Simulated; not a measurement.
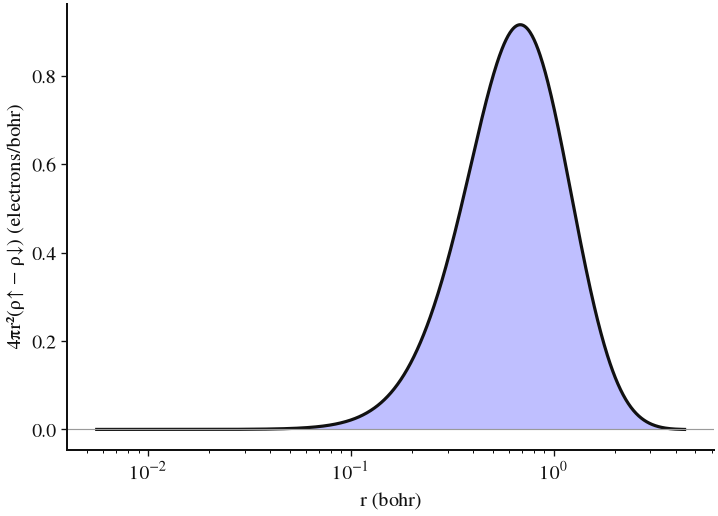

The neutral fluorine atom; electrons: [He] 2s2 2p5 (high spin). Computed with the in-house radial solver: scalar-relativistic Kohn-Sham, RPBE, spin-polarised, spherical densities, finite nucleus.

```
Z 9
configuration [He] 2s2 2p5 3s0 3p0
relativity scalar-relativistic
functional rpbe,pbe
spin polarised
nucleus finite rms 2.8976 fm
c 137.035999084
```

The plot shows the radial spin density.

Question: Read the plot.

Answer: The curve integrates to 1 unpaired electron, held by 2p (+1). Its largest value, 0.915 electrons/bohr, lies near r = 0.69 bohr. Regions of the opposite sign are negligible.

Cost: the run behind this needed 0.13 s (wall time) on one thread (processor not recorded).
